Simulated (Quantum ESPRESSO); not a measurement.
# VS₂ seen along its three axes

VS₂, trigonal, space group P3̄m1 (No. 164), a = 3.144 Å and c = 5.671 Å. Cell and atoms were relaxed with PBE with D3(BJ) dispersion in Quantum ESPRESSO.

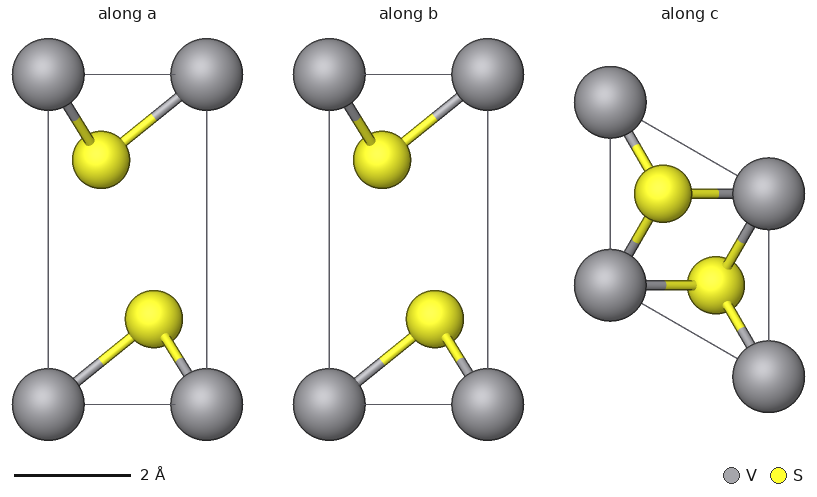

Down c the outline of the cell is a rhombus with angles of 60° and 120°, 3.14 Å on a side. The other two views show the cell's height c = 5.67 Å.

Atoms that lie behind one another merge in such a view: the 10 balls drawn show at 6 places down a, 6 places down b and 6 places down c.

Run time: 4.2 min on 8 MPI ranks of Arm Neoverse V1, shared host (Quantum ESPRESSO's pw.x, cell relaxation, PBE+D3(BJ), spin-polarised, VS2, 3 atoms, k-mesh 12×12×6, cutoff 612.3 eV).

[This study's Quantum ESPRESSO runs used version 7.5.]
